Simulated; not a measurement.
# Bi: zone-centre modes as displacements

Bismuth (Bi), trigonal, space group R3̄m (No. 166); a = 4.525 Å and c = 11.647 Å. The arrows show how the atoms move in one of the vibrations at the zone centre; half a period later all arrows turn round. Modes computed with PBEsol by linear response, at the computed lattice constants.

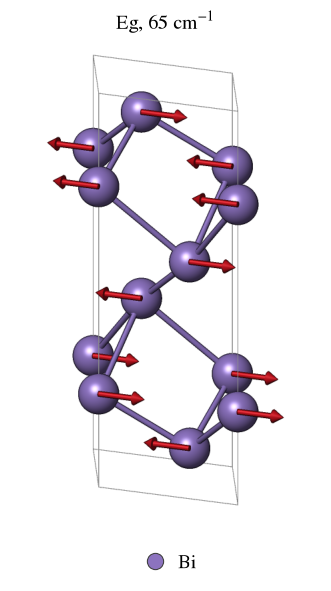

The Eg mode at 65 cm⁻¹ is twofold, so the motion can also point elsewhere.

Run time: 16 s on 8 threads of AMD EPYC 9R45 (Zen 5), shared host (DFPT phonons, PBEsol, Bi, 2 atoms, k-mesh 15×15×15, cutoff 420 eV).
